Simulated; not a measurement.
## Band gap of In2Se3 (layers cut from the bulk crystal) from density functionals to GW

Wanted: a ladder of band gaps for In2Se3 (layers cut from the bulk crystal), cheapest first.

Calculated with an electronic-structure code; density functionals, hybrids and G0W0, plane waves, PAW.

**1. Starting point**

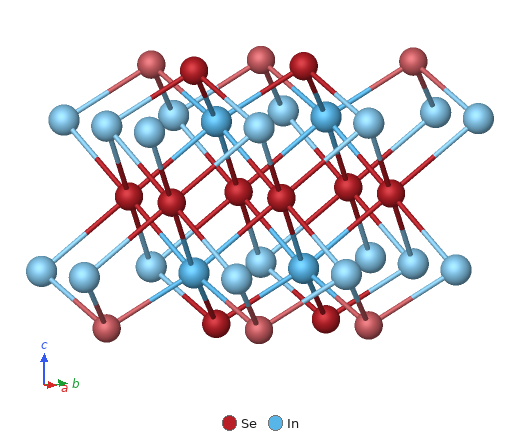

The cell as given, from the side, with the c axis up (selenium red, indium blue). 1×2×1 cells are drawn. Some periodic images of atoms are drawn too.

The cell holds 5 atoms: 3 Se and 2 In. Cell: a = 3.901 Å, b = 3.902 Å, c = 36.000 Å, α = 90.0°, β = 90.0°, γ = 120.0°. It derives from In2Se3. Vacuum lies along c.

The structure was relaxed with PBEsol-D3(BJ). The runs that relaxed it are not among those shown. The Coulomb interaction is cut off across the vacuum.

**2. PBEsol on the 6×6×1 mesh**

Levels along a band path, at the cheap level, show where the edges lie and whether the meshes to come will hold them.

This step: DFT, PBEsol, plane waves, PAW; PAW set soft_1.

File input.yaml:

```yaml
crystal:
  lattice:
    - [3.9010316537, 0.0005764493, 0.0]
    - [-1.9515920352, 3.3786674895, 0.0]
    - [0.0, 0.0, 36.0]
  atoms:
    - { symbol: Se, position: [0.3357286195, 0.6691266763, 0.4114452661] }
    - { symbol: In, position: [0.6689993375, 0.3357468449, 0.4490245448] }
    - { symbol: Se, position: [0.002670878, 0.002662688, 0.5] }
    - { symbol: In, position: [0.3363424185, 0.6695785311, 0.5509754552] }
    - { symbol: Se, position: [0.6696131365, 0.3361986997, 0.5885547339] }
  periodic: [true, true, false]
kpoints:
  mp_grid: { grid: [6, 6, 1] }
  band_path:
    path:
      - [0, 0, 0]
      - [0.5, 0, 0]
      - [0.3333333333333, 0.3333333333333, 0]
      - [0, 0, 0]
    npoints: 10
hamiltonian:
  xc: pbesol
  pseudopotentials: { kind: paw, paw: { folder: soft_1 }, xc_functional: pbe }
scf:
  occupations: { method: fermi_dirac, width: 0.02 }
  n_extra_bands: 5
output:
  eigenvalues: true
  write_density: true
  write_potential: true
  elf: true
  volumetric_format: npy
```

Launch:

```
$ dft run input.yaml --threads 4 --pin off --max-ram 17510MiB --backend cpu --events-out ev --progress --plain --runs-dir out
```

Numbers of over 12 decimals in the logs are rounded to 6 here.

Log:

```text
scf.n_extra_bands = 5 over 37 filled bands (N_el = 74.0): the run solves 42 bands
Engine: dft, aarch64-unknown-linux-gnu
Pseudopotentials: kind: paw
Pseudopotential: Se, paw, valence charge 16, recommended cutoff 420 eV (normal), soft_1/Se.paw
Pseudopotential: In, paw, valence charge 13, recommended cutoff 420 eV (normal), soft_1/In.paw
Functional definition: PBEsol
  exchange = pbesol_x
  correlation = pbesol_c
Crystal: 5 atoms, lattice volume = 474.531 Å³
Basis set: ecut = 420 eV, 9401 PW (Γ)
Bands: 42, of which v1, the nominal top of the filled ones, is band 37 counted from 1 (36 counted from 0)
Symmetry: 2 space group operations
Space group: P-1 (ITA 2), of the structure as read, at distance tolerance 7.8e-5 Å
k-points: 20 of 36
Non-local potential: Se, projectors of the file, l = 0: 2, l = 1: 2, l = 2: 3, l = 3: 1
Non-local potential: In, projectors of the file, l = 0: 2, l = 1: 2, l = 2: 2, l = 3: 1
PAW form: soft (Blöchl's): semilocal exchange-correlation on the pseudo side does not see the compensation charge
PAW frozen core: Se, regenerated for the run's functional, and the local potential with it (the file was generated under x = pbe(κ = 0.804, μ = 0.219515), c = pbe(β = 0.066725))
PAW frozen core: In, regenerated for the run's functional, and the local potential with it (the file was generated under x = pbe(κ = 0.804, μ = 0.219515), c = pbe(β = 0.066725))
PAW one-centre angular grid: Se, 590 points (default); XC on 64 Gauss nodes
PAW one-centre angular grid: In, 590 points (default); XC on 64 Gauss nodes
Initial density: superposition of atomic densities (neutral atoms: chi_scale 0, normalization atom)
Initial wavefunctions: pseudopotential atomic-orbital guess
Functional: x = pbesol(κ = 0.804, μ = 0.123457), c = pbesol(β = 0.046)
SCF iter   1: F=—  HF=-27326.604680 eV  |F-HF|=—  |Δ(HF+E_count)|=         —  Δρ=1.64e-2  dr2=2.31e0  ethr=3.10e-3  ⟨swp⟩=15.7  Hψ=4927  notcnv=0
preconditioner: auto → Resta (q_TF=auto, 2.002 Å⁻¹)  ε∞=1.8  [insulator: Δε(μ)=0.913 eV  Ē_g=12.615 eV  σ=0.020 eV  W_gap=1.00  n_scr=76 (ndim 8)  ℏωp=11.3 eV  f_vac=0.722  D(μ)=0.00/eV (n_scr^D=0)  ε∞_Penn≈1.8  vacuum switching on, ρ_ref=1.2e-2 e/Å³]
SCF iter   2: F=—  HF=-27325.980655 eV  |F-HF|=—  |Δ(HF+E_count)|=   6.24e-1  Δρ=7.74e-3  dr2=5.59e-1  ethr=3.10e-3  ⟨swp⟩=4.1  Hψ=1657  notcnv=0  defer=17
SCF iter   3: F=—  HF=-27325.931400 eV  |F-HF|=—  |Δ(HF+E_count)|=   4.93e-2  Δρ=4.73e-3  dr2=2.82e-1  ethr=7.55e-4  ⟨swp⟩=4.8  Hψ=1509  notcnv=0  defer=17
SCF iter   4: F=—  HF=-27325.888601 eV  |F-HF|=—  |Δ(HF+E_count)|=   4.28e-2  Δρ=1.80e-3  dr2=1.12e-2  ethr=3.82e-4  ⟨swp⟩=4.0  Hψ=1420  notcnv=0  defer=17
SCF iter   5: F=—  HF=-27325.889068 eV  |F-HF|=—  |Δ(HF+E_count)|=   4.67e-4  Δρ=4.02e-4  dr2=6.48e-4  ethr=1.51e-5  ⟨swp⟩=3.1  Hψ=1587  notcnv=0  defer=17
SCF iter   6: F=—  HF=-27325.889127 eV  |F-HF|=—  |Δ(HF+E_count)|=   5.89e-5  Δρ=8.90e-5  dr2=3.19e-5  ethr=8.76e-7  ⟨swp⟩=3.0  Hψ=1776  notcnv=0  defer=17
SCF iter   7: F=—  HF=-27325.889247 eV  |F-HF|=—  |Δ(HF+E_count)|=   1.20e-4  Δρ=3.31e-5  dr2=3.43e-6  ethr=4.32e-8  ⟨swp⟩=2.9  Hψ=1856  notcnv=0  defer=17
SCF iter   8: F=—  HF=-27325.889251 eV  |F-HF|=—  |Δ(HF+E_count)|=   3.74e-6  Δρ=6.74e-6  dr2=2.21e-7  ethr=4.63e-9  ⟨swp⟩=3.0  Hψ=1322  notcnv=0  defer=17
SCF iter   9: F=-27325.889251 eV  HF=-27325.889251 eV  |F-HF|=1.04e-8  |Δ(HF+E_count)|=   1.67e-7  Δρ=1.63e-6  dr2=9.65e-9  ethr=1.35e-10  ⟨swp⟩=13.8  Hψ=3099  notcnv=0
SCF 1 converged in 9 iterations: F = -27325.889251 eV  dr2 = 9.65e-9
[...]
NSCF: frozen V_eff on 31 k-points
WARN: The output density's exchange-correlation potential varies sharply where the density is thin. Do not read a vacuum level from v_tot or v_xc, or from such a field of the output density. On a cell that repeats whose density bears no net charge and no dipole along the vacuum's axis use v_es (v_loc + v_h of the components); under efield.dipole_correction with no amplitude use v_es + v_field, which holds any externa [...]
SCF converged after 9 iterations
Free energy (F): -27325.889251 eV
Harris-Foulkes:  -27325.889251 eV  (|F-HF|=1.04e-8)
Internal energy: -27325.889242 eV  (E = F + TS)
E sigma→0 (E₀):  -27325.889247 eV
Entropy (-TS):   -0.000008 eV (-0.002 meV/atom)
Fermi energy:    -5.934536 eV
--- Per-component energies (eV) ---
  E_band       = -2243.455409
  E_kinetic    = 772.280867
  E_local      = -244118.552782  (includes V_loc(G=0)·N_el)
  E_nonlocal   = -399.600212
  E_hartree    = 121539.404934
  E_xc         = -536.133555
  E_vxc        = -449.254310  (∫ρ·V_xc dr)
  E_paw        = -14538.329482  (= ΣΔE_a)
  E_vpaw       = -1127.131743  (= ΣTr[D̂ρ^β])
  E_aug_tail   = -0.000827  (compensation charges beyond the density's cutoff)
  E_ewald      = 109951.544651
  E_core_change = 3.497162  (= ΣΔE_core)
  E_smearing   = -0.000008  (= −TS)
  E_closure    = 0.000000  (closes the sum)
  Σ components = -27325.889251   (vs F -27325.889251, Δ=0.00e0)
--- Band table (eV; the first three rows and the last of 20) ---
  k-point 0: bands = [... 33 lower, -6.2442, -6.2427, -6.1480, -6.1459, -4.5460, -3.1543, -2.9137, -0.9584, ... 1 higher]
  k-point 1: bands = [... 33 lower, -7.1821, -6.7285, -6.5624, -6.1314, -3.5502, -3.2559, -1.7885, -0.8953, ... 1 higher]
  k-point 2: bands = [... 33 lower, -7.6378, -7.1251, -6.5690, -6.2877, -5.0879, -2.9874, -2.1169, -0.5445, ... 1 higher]
  k-point 19: bands = [... 33 lower, -8.0957, -7.3697, -6.5054, -6.3819, -5.7537, -3.2904, -2.2591, -0.8009, ... 1 higher]
```

It took 13 s on 4 threads of Arm Neoverse V1, shared host; peak memory 1.1 GiB.

This step gave:

```
filled bands                    : 37
gap                             : 0.3674 eV
valence top at                  : k = (0.100, 0.000, 0.000)
conduction bottom at            : M
least direct gap                : 0.6280 eV
cell height                     : 36 Å
thickness between outer atoms   : 6.376 Å
ionisation potential (top face) : 6.122 eV
electron affinity (top face)    : 5.755 eV
```

The gap is indirect, with the least direct gap 0.26 eV higher.

**3. PBEsol+SOC on the 6×6×1 mesh**

The many-body steps leave out spin-orbit coupling, so its effect is taken from a two-component run, with twice the bands.

This step: DFT, PBEsol with spin-orbit coupling, plane waves, PAW; PAW set soft_1.

input.yaml, as its differences from that of step 2:

```diff
@@ -16,18 +16,17 @@
     path:
-      - [0, 0, 0]
-      - [0.5, 0, 0]
-      - [0.3333333333333, 0.3333333333333, 0]
-      - [0, 0, 0]
-    npoints: 10
+      - [0.0, 0.0, 0.0]
+      - [0.5, 0.0, 0.0]
+      - [0.3333333333, 0.3333333333, 0.0]
+      - [0.1, 0.0, 0.0]
+    npoints: 1
 hamiltonian:
   xc: pbesol
-  pseudopotentials: { kind: paw, paw: { folder: soft_1 }, xc_functional: pbe }
+  pseudopotentials: { kind: paw_fr, paw: { folder: soft_1 }, xc_functional: pbe }
 scf:
   occupations: { method: fermi_dirac, width: 0.02 }
-  n_extra_bands: 5
+  n_extra_bands: 10
+magnetization:
+  noncollinear: true
+  spin_orbit: true
 output:
   eigenvalues: true
-  write_density: true
-  write_potential: true
-  elf: true
-  volumetric_format: npy
```

Log:

```text
[...]
non-collinear run that drives no moment, with spin-orbit: no starting moment large enough to seed its density (crystal.atoms[].spin), no starting occupations that ask for one, no magnetisation constraint and no magnetic field, so the semilocal B_xc is pinned to zero
Crystal: 5 atoms, lattice volume = 474.531 Å³
Basis set: ecut = 420 eV, 9401 PW (Γ)
Bands: 84, of which v1, the nominal top of the filled ones, is band 74 counted from 1 (73 counted from 0)
Symmetry: 2 space group operations + 2 with time reversal
[...]
k-points: 20 of 36
Projection manifold: j_resolved (fully-relativistic pseudo-atomic orbitals)
[...]
iter 1 solved again at ethr=3.07e-3 eV; its pass at ethr=3.10e-3 eV (dr2=2.27e0 eV) is discarded
[...]
site 1: m = (+0.0000, +0.0000, +0.0000) μB, |m| = 0.0000 μB  (R = 1.08 Å)
  site 2: m = (+0.0000, +0.0000, +0.0000) μB, |m| = 0.0000 μB  (R = 1.20 Å)
  site 3: m = (+0.0000, +0.0000, +0.0000) μB, |m| = 0.0000 μB  (R = 1.08 Å)
  site 4: m = (+0.0000, +0.0000, +0.0000) μB, |m| = 0.0000 μB  (R = 1.08 Å)
Free energy (F): -27330.112091 eV
[...]
Internal energy: -27330.112048 eV  (E = F + TS)
E sigma→0 (E₀):  -27330.112069 eV
Entropy (-TS):   -0.000043 eV (-0.009 meV/atom)
Fermi energy:    -5.886331 eV
[...]
--- Band table (eV; the first three rows and the last of 20) ---
  k-point 0: bands = [... 70 lower, -6.0935, -6.0935, -6.0067, -6.0067, -4.5295, -4.5295, -3.1484, -3.1484, ... 6 higher]
  k-point 1: bands = [... 70 lower, -6.5059, -6.5059, -6.1175, -6.1175, -3.5437, -3.5437, -3.2508, -3.2508, ... 6 higher]
  k-point 2: bands = [... 70 lower, -6.5975, -6.5975, -6.2471, -6.2471, -5.0819, -5.0819, -2.9792, -2.9792, ... 6 higher]
  k-point 19: bands = [... 70 lower, -6.5823, -6.5823, -6.3037, -6.3037, -5.7444, -5.7444, -3.2807, -3.2807, ... 6 higher]
[key lines of the parts left out:]
SCF converged after 9 iterations
Magnetization: |M| = 0.0000 μB,  M = (+0.0000, +0.0000, +0.0000) μB
```

Elapsed: 80 s, on 4 threads; peak memory 2.8 GiB.

This step gave:

```yaml
gap: 0.2611 eV
valence_top_at: Γ
conduction_bottom_at: M
least_direct_gap: 0.5587 eV
cell_height: 36 Å
thickness_between_outer_atoms: 6.376 Å
ionisation_potential_top_face: 6.007 eV
electron_affinity_top_face: 5.746 eV
```

The gap stands −0.11 eV against PBEsol.

**4. HSE06 on the 3×3×1 mesh**

HSE06 mixes in a quarter of exact exchange at short range. Exchange couples all pairs of k points, which makes a full band path dear, so levels are read on the mesh and at chosen points.

This step: DFT, HSE06, plane waves, PAW; PAW set soft_1.

input.yaml, the sections that differ from step 3:

```yaml
kpoints:
  mp_grid: { grid: [3, 3, 1] }
  band_path:
    path:
      - [0.0, 0.0, 0.0]
      - [0.5, 0.0, 0.0]
      - [0.3333333333, 0.3333333333, 0.0]
      - [0.1, 0.0, 0.0]
    npoints: 1
hamiltonian:
  xc: hse06
  pseudopotentials: { kind: paw, paw: { folder: soft_1 } }
scf:
  occupations: { method: fixed }
  n_extra_bands: 5
# crystal, output: as in step 3
# magnetization: removed
```

Log:

```text
[...]
exact exchange: scf.exx.singularity resolves to wigner_seitz, which cuts the screened interaction at the faces of the exchange supercell's Wigner-Seitz cell, so that each pair interacts once, at the shortest of its separations (the periodic images that this leaves out come, for a point-like exchange hole, to about 0.001 eV on a filled level). The cut falls within the interaction's reach, and what an exchange supercel [...]
[...]
k-point 0: bands = [... 33 lower, -6.7988, -6.7971, -6.6998, -6.6975, -4.1804, -2.6126, -2.4393, -0.5040, ... 1 higher]
  k-point 1: bands = [... 33 lower, -8.2577, -7.7423, -7.1034, -6.8293, -4.8550, -2.5059, -1.6617, -0.1732, ... 1 higher]
  k-point 2: bands = [... 33 lower, -8.2581, -7.7444, -7.1025, -6.8307, -4.8560, -2.5067, -1.6629, -0.1750, ... 1 higher]
  k-point 4: bands = [... 33 lower, -8.2578, -7.7428, -7.1032, -6.8296, -4.8552, -2.5061, -1.6620, -0.1737, ... 1 higher]
  the weakly bound empty levels are not read free of the cell's end (exact_exchange)
[key lines of the parts left out:]
Free energy (F): -27617.449584 eV
Fermi energy:    -6.697521 eV
```

Run time: 2.5 min. Hardware: 4 threads; peak memory 5.1 GiB.

This step gave:

```
gap                             : 1.056 eV
valence top at                  : k = (0.100, 0.000, 0.000)
conduction bottom at            : M
least direct gap                : 1.329 eV
ionisation potential (top face) : 6.662 eV
electron affinity (top face)    : 5.606 eV
```

The gap stands +0.69 eV against PBEsol.

**5. G0W0@PBEsol, 6×6×1 mesh, 380 empty bands, screening to 50 eV, PAW set soft_1 files**

G0W0 replaces the xc potential by the self-energy, built once from these orbitals. Only a window of levels is corrected, while the sums run over the empty bands that the input names. This step takes PAW set soft_1 files.

This step: G0W0 on PBEsol, plane waves, PAW; PAW set soft_1.

input.yaml, as its differences from that of step 4:

```diff
@@ -13,17 +13,14 @@
 kpoints:
-  mp_grid: { grid: [3, 3, 1] }
-  band_path:
-    path:
-      - [0.0, 0.0, 0.0]
-      - [0.5, 0.0, 0.0]
-      - [0.3333333333, 0.3333333333, 0.0]
-      - [0.1, 0.0, 0.0]
-    npoints: 1
+  mp_grid: { grid: [6, 6, 1] }
 hamiltonian:
-  xc: hse06
-  pseudopotentials: { kind: paw, paw: { folder: soft_1 } }
+  xc: pbesol
+  pseudopotentials: { kind: paw, paw: { folder: soft_1 }, xc_functional: pbe }
 scf:
   occupations: { method: fixed }
-  n_extra_bands: 5
-output:
-  eigenvalues: true
+  convergence: { dr2_threshold: 1.0e-10 }
+gw:
+  n_empty_bands: 380
+  ecut_chi: 50.0
+  qp_bands: [v2, c2]
+  qp_kpoints: band_edges
+  screening: { model: contour_deformation }
```

Log:

```text
[...]
Crystal: 5 atoms, lattice volume = 474.531 Å³
Basis set: ecut = 420 eV, 9401 PW (Γ)
Bands: 45, of which v1, the nominal top of the filled ones, is band 37 counted from 1 (36 counted from 0)
[... 1 set-up line as in the run before ...]
[...]
k-points: 20 of 36
[...]
18    39     -3.0898   -10.6488    -3.3305   -14.9264  0.6911    -2.4085    -2.1428  root ?
    19    36     -6.5053   -17.5206     2.1434   -15.1760  0.6695    -6.7116    -6.7066  root
    19    37     -6.3818   -17.9487     2.0027   -15.7850  0.6779    -6.5464    -6.5428  root
    19    38     -5.7536   -10.6572    -2.4648   -13.5358  0.7043    -5.3067    -5.3398  root
    19    39     -3.2903    -9.7027    -3.3912   -14.0315  0.6974    -2.6284    -2.3527  root ?
[key lines of the parts left out:]
SCF converged after 12 iterations
Free energy (F): -27325.889250 eV
Fermi energy:    -6.131331 eV
```

Run time: 15 min. Hardware: 4 threads; peak memory 3.7 GiB; 59 min of CPU time.

This step gave:

```yaml
bands_summed: 417
plane_waves_in_the_screening_matrix: 365
g0w0_gap_on_the_mesh: 0.9287 eV
k_of_the_valence_top: 0, 0.1667, 0
k_of_the_conduction_bottom: -0.5, 0, 0
starting_gap_on_the_mesh: 0.3765 eV
least_direct_g0w0_gap_on_the_computed_points: 1.203 eV
```

The gap on the mesh goes from 0.38 eV to 0.93 eV, a correction of +0.55 eV. Between the two edge states, bare exchange in place of the xc potential would open the gap by 4.95 eV, and correlation takes back 4.40 eV.

**6. The ladder**

Times are wall times on 4 threads of Arm Neoverse V1, shared host, good to a factor of about two. G0W0 rows are gaps on the mesh, lowered by the amount that the mesh misses the start's edges, a rough step that assumes the same correction there, and left as they are where G0W0 moved an edge. Each GW time includes its own self-consistent start, and the row with a band path holds that path's cost.

| level | mesh | empty bands, cutoff | gap (eV) | least direct gap (eV) | time |
| --- | --- | --- | --- | --- | --- |
| PBEsol | 6×6×1 | - | 0.37 | 0.63 | 13 s |
| PBEsol+SOC | 6×6×1 | - | 0.26 | 0.56 | 80 s |
| HSE06 | 3×3×1 | - | 1.06 | 1.33 | 2.5 min |
| G0W0@PBEsol | 6×6×1 | 380, 50 eV | 0.92 | - | 15 min |

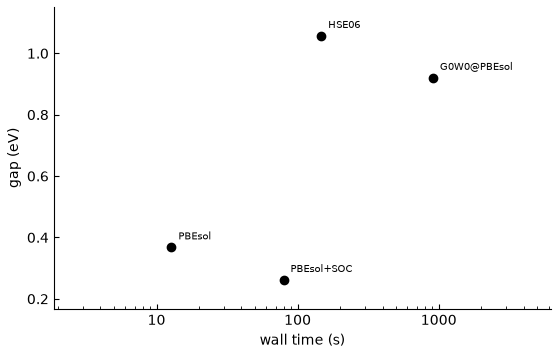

Gap against wall time for each level.

**7. Results**

| Quantity | Value |
| --- | --- |
| PBEsol | 0.37 eV |
| PBEsol+SOC | 0.26 eV |
| HSE06 | 1.06 eV |
| G0W0@PBEsol | 0.92 eV (417 bands) |
| how G0W0 is read | gap on the mesh, lowered by the amount that the mesh misses the start's edges, a rough step that assumes the same correction there |
| known limits | not at the basis limit; coarse mesh for a sheet; no spin-orbit coupling |

In words: The lowest rung within 0.25 eV of G0W0@PBEsol is HSE06 (1.06 eV). Of the functionals, HSE06 lies nearest G0W0@PBEsol (+0.14 eV), at 0.16 times its time. Spin-orbit coupling changes the PBEsol gap by −0.11 eV; only rows marked SOC hold it. Bands and cutoff are finite, so the gap is not at the basis limit. The miss can reach some tenths of an eV and take either sign; the mesh is an error of its own. The mesh in the plane is coarse for a sheet; gap and any exciton binding can still move on denser ones.

[Paths, hosts, dates, memory and timing lines, banners, echoed tables and standing remarks are left out of the program output.]

[Logs are printed without paths, hosts, clocks, repeated set-up lines and the standing remarks that a program may print on its own settings, such as how far it seeks lower states.]

[Runs of the session that timed out or met a known fault of the program may be left out.]

[Cells called generated may have been cut or substituted from an entry of the Crystallography Open Database or the Materials Project.]

[Hosts, paths, dates, database ids (printed as entryN), source tags and the programs' standing remarks are cut or masked in the printed files.]
